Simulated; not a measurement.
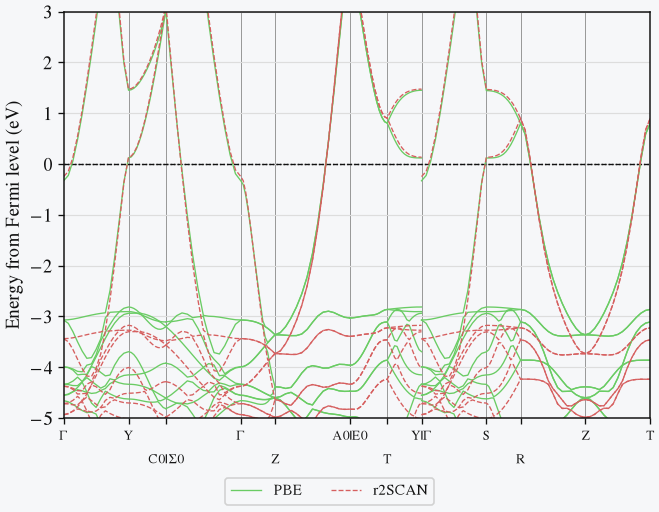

Band structures of Ag, space group Cmcm (No. 63), 2 atoms in the cell, by two methods on the same cell. Each is counted from its own Fermi level.

### What changes from one method to the other?

Both give a metal. The 2 bands that come within 1 eV of the Fermi level differ by 0.15 eV on average and by 0.37 eV at most (between Γ and Z).

Settings. PBE: DFT PBE, scalar-relativistic, plane waves, PAW, no spin polarisation, 20×20×12 k mesh, 420 eV cutoff, Gaussian smearing of 0.1 eV. r2SCAN: DFT r2SCAN, scalar-relativistic, plane waves, PAW, no spin polarisation, 20×20×12 k mesh, 500 eV cutoff, Gaussian smearing of 0.1 eV.

Of two timed runs behind this (inputs of 2 atoms), the shorter needed 2.5 min of wall time and the longer 4.4 min, on one thread of Intel Xeon at 2.5 GHz (Skylake/Cascade Lake). The hosts were shared, and the program was a development build.
